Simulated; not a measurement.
Geometry relaxation, with input and output: Al$_{4}$Cu$_{2}$H (part 1 of 2)

- system: Al$_{4}$Cu$_{2}$H (slab, 7 atoms in the cell)
- method: DFT PBE, scalar-relativistic, plane waves, PAW, PAW set soft_1, no spin polarisation

The structure derives from a Materials Project entry. The input holds or restrains some coordinates.

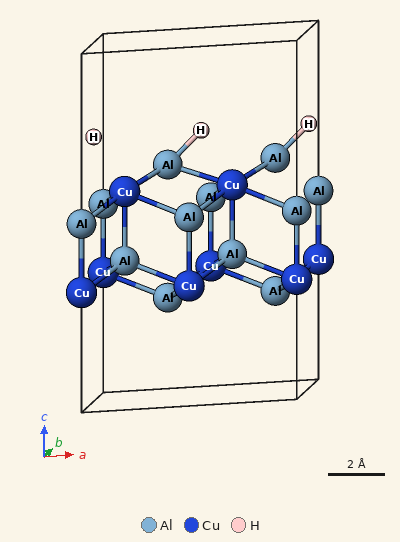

Figure 1. The structure as given in the input (ball-and-stick view of the 2 × 1 repeat of the cell, with the vacuum cut short, seen slightly off an axis).

## Input file
```yaml
crystal:
  lattice:
    - [4.0889418899, 0.0, 0.0]
    - [2.0442840433, 3.5412354524, 0.0]
    - [0.0, 0.0, 20.3610078836]
  atoms:
    - { symbol: Al, position: [0.6667174561, 0.6667174561, 0.1964539291] }
    - { symbol: Cu, position: [6.09473e-05, 6.09473e-05, 0.2374472084] }
    - { symbol: Al, position: [0.3334044385, 0.3334044385, 0.2784404877] }
    - { symbol: Al, position: [5.42489e-05, 5.42489e-05, 0.3605162434] }
    - { symbol: Cu, position: [0.3333908767, 0.3333908767, 0.4027831442] }
    - { symbol: Al, position: [0.6667259434, 0.6667259434, 0.4351949537] }
    - { symbol: H, position: [1.0000592768, 1.5556148323, 0.4966544771] }
basis:
  ecutwfc: 420
kpoints:
  mp_grid: { grid: [9, 9, 1] }
hamiltonian:
  xc: pbe
  pseudopotentials: { kind: paw, paw: { folder: soft_1 } }
scf:
  occupations: { method: gaussian, width: 0.1 }
output:
  forces: true
  eigenvalues: true
relax:
  adjacent_minimum: "off"
  f_tol: 0.025
  max_steps: 16
  constraints: [{ sites: [0, 1, 2, 3, 4, 5] }, { sites: [6], fix: xy }]
efield:
  axis: 3
  dipole_correction: true
  ramp_width: 0.04
```

Command:
```bash
dft run input.yaml --threads 1 --pin off --max-ram 3072MiB --backend cpu --events-out ev --progress --plain --runs-dir out
```

## Log
```
Engine: dft, x86_64-unknown-linux-gnu
Pseudopotentials: kind: paw
Pseudopotential: Al, paw, valence charge 3, recommended cutoff 420 eV (normal), [file]
Pseudopotential: Cu, paw, valence charge 19, recommended cutoff 420 eV (normal), [file]
Pseudopotential: H, paw, valence charge 1, recommended cutoff 420 eV (normal), [file]
Functional definition: PBE
  parameter kappa = 0.804
  parameter beta = 0.06672455060314922
  exchange = pbe_x(kappa = kappa, mu = beta*pi^2/3)
  correlation = pbe_c(beta = beta)
Crystal: 7 atoms, lattice volume = 294.825 Å³
Basis set: ecut = 420 eV, 5757 PW (Γ), exchange–correlation on 60×60×288 points (8 copies of the dense FFT grid, shifted against one another)
Bands: 33, of which v1, the nominal top of the filled ones, is band 26 counted from 1 (25 counted from 0)
Symmetry: 1 space group operations
Space group: P1 (ITA 1), of the structure as read, at distance tolerance 6.7e-5 Å
k-points: 41 of 81 (time reversal used)
Non-local potential: Al, projectors of the file, l = 0: 2, l = 1: 2, l = 2: 1
Non-local potential: Cu, projectors of the file, l = 0: 3, l = 1: 2, l = 2: 3, l = 3: 1
Non-local potential: H, projectors of the file, l = 0: 2, l = 1: 1
PAW form: soft (Blöchl's): semilocal exchange-correlation on the pseudo side does not see the compensation charge
PAW one-centre angular grid: Al, 110 points (default); XC on 64 Gauss nodes
PAW one-centre angular grid: Cu, 590 points (default); XC on 64 Gauss nodes
PAW one-centre angular grid: H, 110 points (default); XC on 64 Gauss nodes
Initial density: superposition of atomic densities (neutral atoms: chi_scale 0, normalization atom)
Initial wavefunctions: pseudopotential atomic-orbital guess
Functional: x = pbe(κ = 0.804, μ = 0.2195149727645171), c = pbe(β = 0.06672455060314922)
SCF iter   1: F=—  HF=-15419.953817 eV  |F-HF|=—  |Δ(HF+E_count)|=         —  Δρ=1.44e-1  dr2=4.29e1  ethr=3.10e-3  p=-0.000 e·Å  D=-4.18e-6 V/Å  ΔV_dip=0.00 eV  dr2_dipole=1.74e-1  V_vac-E_F(+/−)=5.83/5.83 eV  ⟨swp⟩=11.1  Hψ=8150  notcnv=0
efield: sawtooth ramp at fractional position 0.8266 (placed from the atoms, in the widest stretch of the axis that holds none; the zero of the levels goes with the place), width 0.0400; the density the first Hamiltonian is built on has a dipole p = -0.000 e·Å; the dipole correction subtracts the counter field D = -4.18e-6 V/Å, which shifts the + side's vacuum level by +0.00 eV against the − side's; the planar-averaged density in the ramp window peaks in size at 5.5e-6 e/Å³
preconditioner: auto → LDOS  [metal: Δε(μ)=0.027 eV  Ē_g=6.058 eV  σ=0.100 eV  W_gap=0.15  n_scr=54 (ndim 8)  ℏωp=12.8 eV  f_vac=0.552  D(μ)=1.50/eV (n_scr^D=6)  β→1.0]
SCF iter   2: F=—  HF=-15442.170243 eV  |F-HF|=—  |Δ(HF+E_count)|=    2.22e1  Δρ=2.17e-1  dr2=8.53e1  ethr=3.10e-3  p=-0.209 e·Å  D=-1.28e-1 V/Å  ΔV_dip=2.62 eV  dr2_dipole=3.43e0  V_vac-E_F(+/−)=4.70/2.08 eV  ⟨swp⟩=5.0  Hψ=4291  notcnv=0  defer=94  recentre
SCF iter   3: F=—  HF=-15415.122195 eV  |F-HF|=—  |Δ(HF+E_count)|=    2.70e1  Δρ=9.40e-3  dr2=6.28e-1  ethr=3.10e-3  p=-0.043 e·Å  D=-2.62e-2 V/Å  ΔV_dip=0.53 eV  dr2_dipole=9.35e-2  V_vac-E_F(+/−)=5.46/4.92 eV  ⟨swp⟩=4.0  Hψ=4528  notcnv=0  defer=81
SCF iter   4: F=—  HF=-15415.044697 eV  |F-HF|=—  |Δ(HF+E_count)|=   7.75e-2  Δρ=8.98e-3  dr2=2.20e-1  ethr=1.23e-3  p=-0.070 e·Å  D=-4.32e-2 V/Å  ΔV_dip=0.88 eV  dr2_dipole=2.56e-4  V_vac-E_F(+/−)=5.20/4.32 eV  ⟨swp⟩=3.0  Hψ=2525  notcnv=0  defer=89
SCF iter   5: F=—  HF=-15415.041457 eV  |F-HF|=—  |Δ(HF+E_count)|=   3.24e-3  Δρ=7.54e-3  dr2=1.04e-1  ethr=4.31e-4  p=-0.068 e·Å  D=-4.16e-2 V/Å  ΔV_dip=0.85 eV  dr2_dipole=3.76e-5  V_vac-E_F(+/−)=4.85/4.00 eV  ⟨swp⟩=2.1  Hψ=2268  notcnv=0  defer=95
SCF iter   6: F=—  HF=-15415.029122 eV  |F-HF|=—  |Δ(HF+E_count)|=   1.23e-2  Δρ=4.09e-3  dr2=3.54e-2  ethr=2.04e-4  p=-0.069 e·Å  D=-4.23e-2 V/Å  ΔV_dip=0.86 eV  dr2_dipole=2.43e-3  V_vac-E_F(+/−)=4.85/3.99 eV  ⟨swp⟩=2.1  Hψ=2119  notcnv=0  defer=95
SCF iter   7: F=—  HF=-15415.025101 eV  |F-HF|=—  |Δ(HF+E_count)|=   4.02e-3  Δρ=1.26e-3  dr2=4.27e-3  ethr=6.94e-5  p=-0.067 e·Å  D=-4.12e-2 V/Å  ΔV_dip=0.84 eV  dr2_dipole=5.32e-4  V_vac-E_F(+/−)=4.80/3.97 eV  ⟨swp⟩=2.0  Hψ=2134  notcnv=0  defer=95
SCF iter   8: F=—  HF=-15415.024987 eV  |F-HF|=—  |Δ(HF+E_count)|=   1.14e-4  Δρ=5.08e-4  dr2=6.29e-4  ethr=8.38e-6  p=-0.066 e·Å  D=-4.04e-2 V/Å  ΔV_dip=0.82 eV  dr2_dipole=8.30e-5  V_vac-E_F(+/−)=4.77/3.95 eV  ⟨swp⟩=2.3  Hψ=1738  notcnv=0  defer=95
SCF iter   9: F=-15415.024980 eV  HF=-15415.024987 eV  |F-HF|=6.92e-6  |Δ(HF+E_count)|=   8.63e-8  Δρ=4.43e-5  dr2=1.03e-5  ethr=3.06e-8  p=-0.065 e·Å  D=-4.00e-2 V/Å  ΔV_dip=0.81 eV  dr2_dipole=2.79e-6  V_vac-E_F(+/−)=4.76/3.95 eV  ⟨swp⟩=15.8  Hψ=8707  notcnv=0
SCF 1 converged in 9 iterations: F = -15415.024980 eV  dr2 = 1.03e-5
  greatest PAW one-centre occupation: 0.999 electrons in one spin orbital (limit 2), on the Cu atom at site 4 (counted from 0), in its partial waves of l = 0
relax step   1: F+E_penalty+E_count = -15415.02498002 eV  Δ(F+E_penalty+E_count) = +0.000e0 eV  max|allowed force component| = 6.032e-1 eV/Å  Δτ_max = 0.0000 Å  (9 SCF iters, dr2 threshold 1.56e-5 eV, accepted)
Initial density: handed on by an earlier stage of this run
Initial wavefunctions: those handed on with the density
iter 1 solved again at ethr=4.22e-5 eV; its pass at ethr=3.10e-3 eV (dr2=2.15e-2 eV) is discarded
SCF iter   1: F=—  HF=-15415.070590 eV  |F-HF|=—  |Δ(HF+E_count)|=         —  Δρ=2.95e-3  dr2=2.13e-2  ethr=4.22e-5  p=-0.065 e·Å  D=-4.00e-2 V/Å  ΔV_dip=0.81 eV  dr2_dipole=1.22e-3  V_vac-E_F(+/−)=4.77/3.96 eV  ⟨swp⟩=2.0  Hψ=4615  notcnv=0  defer=94
efield: sawtooth ramp at fractional position 0.8266 (handed on by an earlier solve), width 0.0400; the density the first Hamiltonian is built on has a dipole p = -0.065 e·Å; the dipole correction subtracts the counter field D = -4.00e-2 V/Å, which shifts the + side's vacuum level by +0.81 eV against the − side's; the planar-averaged density in the ramp window peaks in size at 6.6e-6 e/Å³
preconditioner: auto → LDOS  [metal: Δε(μ)=0.012 eV  Ē_g=6.821 eV  σ=0.100 eV  W_gap=0.07  n_scr=54 (ndim 8)  ℏωp=12.8 eV  f_vac=0.574  D(μ)=2.60/eV (n_scr^D=8)  β→1.0]
SCF iter   2: F=—  HF=-15415.065986 eV  |F-HF|=—  |Δ(HF+E_count)|=   4.60e-3  Δρ=1.80e-3  dr2=7.45e-3  ethr=4.18e-5  p=-0.048 e·Å  D=-2.94e-2 V/Å  ΔV_dip=0.60 eV  dr2_dipole=2.42e-4  V_vac-E_F(+/−)=4.59/3.99 eV  ⟨swp⟩=2.0  Hψ=1978  notcnv=0  defer=94
SCF iter   3: F=—  HF=-15415.068073 eV  |F-HF|=—  |Δ(HF+E_count)|=   2.09e-3  Δρ=3.31e-3  dr2=1.95e-2  ethr=1.46e-5  p=-0.049 e·Å  D=-2.98e-2 V/Å  ΔV_dip=0.61 eV  dr2_dipole=1.81e-4  V_vac-E_F(+/−)=4.59/3.99 eV  ⟨swp⟩=2.0  Hψ=2279  notcnv=0  defer=94  recentre
SCF iter   4: F=—  HF=-15415.064870 eV  |F-HF|=—  |Δ(HF+E_count)|=   3.20e-3  Δρ=6.82e-4  dr2=8.84e-4  ethr=1.46e-5  p=-0.048 e·Å  D=-2.96e-2 V/Å  ΔV_dip=0.60 eV  dr2_dipole=1.45e-5  V_vac-E_F(+/−)=4.59/3.99 eV  ⟨swp⟩=2.0  Hψ=2343  notcnv=0  defer=94
SCF iter   5: F=—  HF=-15415.064787 eV  |F-HF|=—  |Δ(HF+E_count)|=   8.24e-5  Δρ=1.09e-4  dr2=3.25e-5  ethr=1.73e-6  p=-0.048 e·Å  D=-2.94e-2 V/Å  ΔV_dip=0.60 eV  dr2_dipole=3.34e-6  V_vac-E_F(+/−)=4.59/3.99 eV  ⟨swp⟩=2.0  Hψ=2000  notcnv=0  defer=94
SCF iter   6: F=—  HF=-15415.064804 eV  |F-HF|=—  |Δ(HF+E_count)|=   1.65e-5  Δρ=1.60e-4  dr2=4.62e-5  ethr=4.46e-8  p=-0.048 e·Å  D=-2.92e-2 V/Å  ΔV_dip=0.59 eV  dr2_dipole=6.53e-8  V_vac-E_F(+/−)=4.59/3.99 eV  ⟨swp⟩=14.3  Hψ=7475  notcnv=0
SCF iter   7: F=-15415.064797 eV  HF=-15415.064798 eV  |F-HF|=1.37e-6  |Δ(HF+E_count)|=   5.59e-6  Δρ=2.69e-5  dr2=1.57e-6  ethr=4.46e-8  p=-0.047 e·Å  D=-2.91e-2 V/Å  ΔV_dip=0.59 eV  dr2_dipole=1.75e-9  V_vac-E_F(+/−)=4.58/3.99 eV  ⟨swp⟩=6.4  Hψ=5734  notcnv=0
SCF 2 converged in 7 iterations: F = -15415.064797 eV  dr2 = 1.57e-6
relax step   2: F+E_penalty+E_count = -15415.06479676 eV  Δ(F+E_penalty+E_count) = -3.982e-2 eV  max|allowed force component| = 8.749e-3 eV/Å  Δτ_max = 0.1258 Å  (7 SCF iters, dr2 threshold 2.27e-5 eV, accepted)
iter 1 solved again at ethr=3.13e-9 eV; its pass at ethr=3.10e-3 eV (dr2=1.60e-6 eV) is discarded
SCF iter   1: F=—  HF=-15415.064816 eV  |F-HF|=—  |Δ(HF+E_count)|=         —  Δρ=2.72e-5  dr2=1.60e-6  ethr=3.13e-9  p=-0.047 e·Å  D=-2.91e-2 V/Å  ΔV_dip=0.59 eV  dr2_dipole=2.16e-9  V_vac-E_F(+/−)=4.58/3.99 eV  ⟨swp⟩=1.0  Hψ=3690  notcnv=0
efield: sawtooth ramp at fractional position 0.8266 (handed on by an earlier solve), width 0.0400; the density the first Hamiltonian is built on has a dipole p = -0.047 e·Å; the dipole correction subtracts the counter field D = -2.91e-2 V/Å, which shifts the + side's vacuum level by +0.59 eV against the − side's; the planar-averaged density in the ramp window peaks in size at 7.3e-6 e/Å³
preconditioner: auto → LDOS  [metal: Δε(μ)=0.009 eV  Ē_g=6.812 eV  σ=0.100 eV  W_gap=0.05  n_scr=54 (ndim 8)  ℏωp=12.8 eV  f_vac=0.574  D(μ)=2.64/eV (n_scr^D=8)  β→1.0]
SCF iter   2: F=—  HF=-15415.064801 eV  |F-HF|=—  |Δ(HF+E_count)|=   1.52e-5  Δρ=9.53e-5  dr2=1.64e-5  ethr=3.13e-9  p=-0.047 e·Å  D=-2.91e-2 V/Å  ΔV_dip=0.59 eV  dr2_dipole=2.37e-7  V_vac-E_F(+/−)=4.58/3.99 eV  ⟨swp⟩=2.1  Hψ=2312  notcnv=0
SCF iter   3: F=—  HF=-15415.064798 eV  |F-HF|=—  |Δ(HF+E_count)|=   2.41e-6  Δρ=6.53e-6  dr2=1.06e-7  ethr=3.13e-9  p=-0.047 e·Å  D=-2.90e-2 V/Å  ΔV_dip=0.59 eV  dr2_dipole=9.72e-9  V_vac-E_F(+/−)=4.58/3.99 eV  ⟨swp⟩=2.0  Hψ=2306  notcnv=0
SCF iter   4: F=-15415.064798 eV  HF=-15415.064798 eV  |F-HF|=4.41e-9  |Δ(HF+E_count)|=   3.01e-8  Δρ=2.48e-6  dr2=2.03e-8  ethr=1.96e-10  p=-0.047 e·Å  D=-2.90e-2 V/Å  ΔV_dip=0.59 eV  dr2_dipole=3.72e-10  V_vac-E_F(+/−)=4.58/3.99 eV  ⟨swp⟩=7.9  Hψ=5774  notcnv=0
SCF 3 converged in 4 iterations: F = -15415.064798 eV  dr2 = 2.03e-8
relax step   3: F+E_penalty+E_count = -15415.06479829 eV  Δ(F+E_penalty+E_count) = -1.533e-6 eV  max|allowed force component| = 8.624e-3 eV/Å  Δτ_max = 0.0000 Å  (4 SCF iters, accepted)
```

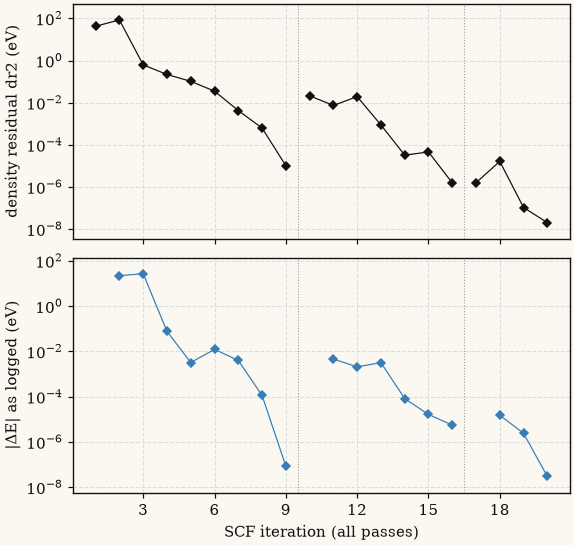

Figure 2. Convergence of the self-consistent field: density residual dr2 and size of the energy change against the SCF iteration. The dotted lines part the SCF passes of the relaxation: geometry steps, rejected trials and re-solves on a re-selected basis. The passes take 9, 7 and 4 iterations.

Timing: the PBE relaxation behind this (7 atoms in its input) took 60 s (wall time) on one thread of Intel Xeon 6975P-C (Granite Rapids), with a peak memory of 0.71 GiB. The host was shared with other jobs. The program was a development build.
